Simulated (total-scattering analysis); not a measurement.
# Liquid Ni: how large must the simulated box be?

Shown are four simulated samples of liquid Ni at 2050 K that differ in the number of atoms. The method: classical molecular dynamics, EAM universal-3 functions (Foiles, Baskes and Daw, Phys. Rev. B 33, 7983 (1986)). Each curve is an average over some 8 ps.

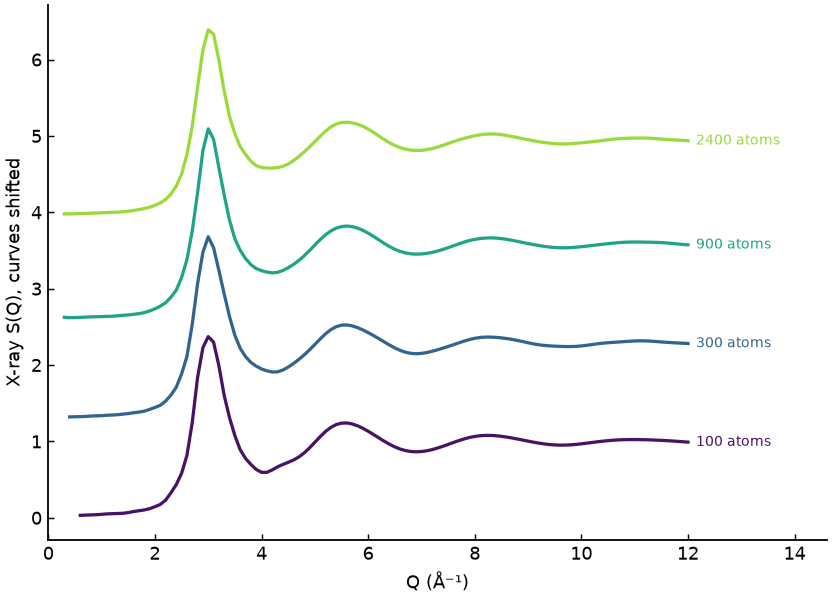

| number of atoms | density (g/cm³) | highest peak of S(Q) (Å⁻¹) | S there |
| --- | --- | --- | --- |
| 100 | 7.40 | 3.02 | 2.38 |
| 300 | 7.30 | 3.01 | 2.39 |
| 900 | 7.32 | 3.02 | 2.52 |
| 2400 | 7.33 | 3.03 | 2.46 |

A box of edge L only holds waves with Q of 2π/L and up: 0.57 Å⁻¹ for 100 atoms, 0.20 Å⁻¹ for 2400. So a larger box shows more of S(Q) at small Q.

Measured cost of this study's runs, whether or not they are used above (LAMMPS, Ni), all on 1 thread of Arm Neoverse V1, shared host:

| run | atoms | wall time |
| --- | --- | --- |
| dynamics of 12266 steps in all | 100 | 1.3 s |
| dynamics of 12280 steps in all | 300 | 4 s |
| dynamics of 12297 steps in all | 900 | 12 s |
| dynamics of 12290 steps in all | 2400 | 32 s |
